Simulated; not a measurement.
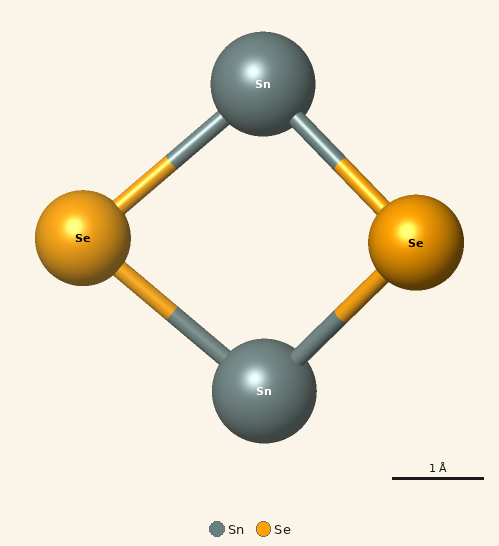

Fig. 1: The structure as given in the input (ball-and-stick view, seen at a tilt). Sticks mark near contacts. Bond lengths as drawn: Se–Sn 2.63 Å.

**Sn$_{2}$Se$_{2}$: single-point calculation**

Sn$_{2}$Se$_{2}$, computed with UKS PBE-D4/def2-TZVP.

The geometry comes from this level: PBE-D4/def2-SVP.

**The input**
```yaml
crystal:
  periodic: [false, false, false]
  atoms:
    - {symbol: Sn, position_ang: [0.680886, 0.313453, -1.556822]}
    - {symbol: Sn, position_ang: [-1.113496, -0.470166, 1.234785]}
    - {symbol: Se, position_ang: [0.908350, -1.716443, 0.104260]}
    - {symbol: Se, position_ang: [-0.475740, 1.873166, 0.217777]}
basis:
  gaussian: {orbitals: def2-TZVP, initial_orbitals: start.molden}
magnetization: {spin_polarized: true, initial_magnetization: 0}
hamiltonian: {xc: pbe, dispersion: d4}
scf: {omitted_lower_state_checks: [starts]}
output: {orbitals: {seedname: orbitals}}
```

Run as:
```bash
dft run in.yaml --threads 4 --pin off --events-out ev --progress --plain --max-ram 4787MiB
```

**The program's output**
```
Functional definition: PBE
  name "PBE"
  cite "Perdew, Burke & Ernzerhof, Phys. Rev. Lett. 77, 3865 (1996) doi:10.1103/PhysRevLett.77.3865"
  parent pbe
  parameter kappa = 0.804
  parameter beta = 0.06672455060314922
  exchange = pbe_x(kappa = kappa, mu = beta*pi^2/3)
  correlation = pbe_c(beta = beta)
these checks for a lower state are left out or cut short: starts
1550 factors; their error is unknown
mean field evaluation 1: about -142347.4354 eV, gradient 8.6e0 eV
mean field evaluation 2: about -142347.5813 eV, gradient 2.1e-1 eV
mean field evaluation 4: about -142347.5193 eV, gradient 9.4e-2 eV
mean field evaluation 8: about -142347.5193 eV, gradient 1.7e-5 eV
mean field -142347.51928153 eV, -5231.1748469824 hartree, gradient 1.7e-5 eV, S^2 0.000000; 0 other end points of the search recorded, 0 dependent functions left out
reference -142347.51931887 eV, -5231.1748483543 hartree; 56, 56 occupied and 140, 140 virtual orbitals, 1550 factors
Total energy: -142347.80057793 eV, -5231.1851844342 hartree
Checks for a lower state left out: starts
```

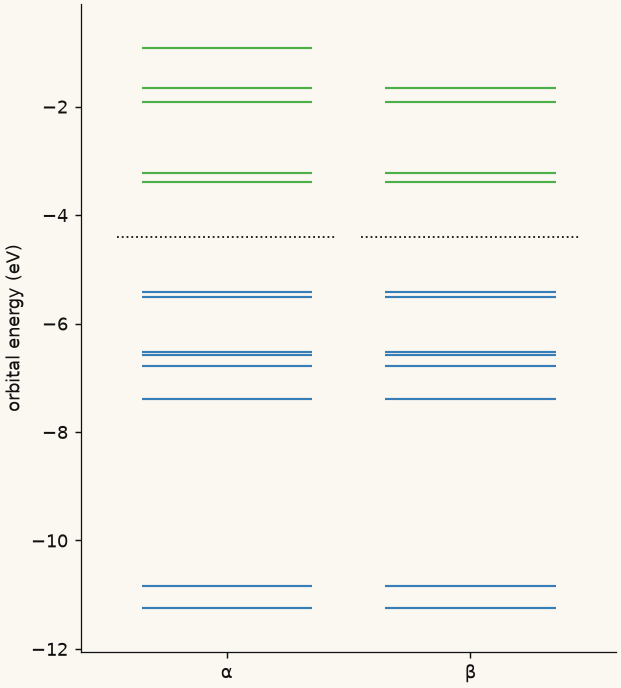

Fig. 2: Orbital energies near the frontier for α and β spins; the dotted line parts filled from empty levels, and levels within 0.02 eV of each other stand side by side. α: highest filled −5.43 eV, lowest empty −3.39 eV, 2.04 eV apart; β: highest filled −5.43 eV, lowest empty −3.39 eV, 2.04 eV apart.

**Key numbers**

- outcome: converged
- total energy: −142347.8006 eV
- mean-field energy: −142347.5193 eV
- dispersion energy: −0.2813 eV
- SCF solution under orbital rotations: stable
- HOMO: −5.43 eV
- LUMO: −3.39 eV
- hardware: 4 threads of Arm Neoverse V1, 23 GiB of memory available, shared host
- wall time: 4.9 s (CPU time 18 s)
- peak memory: 0.43 GiB
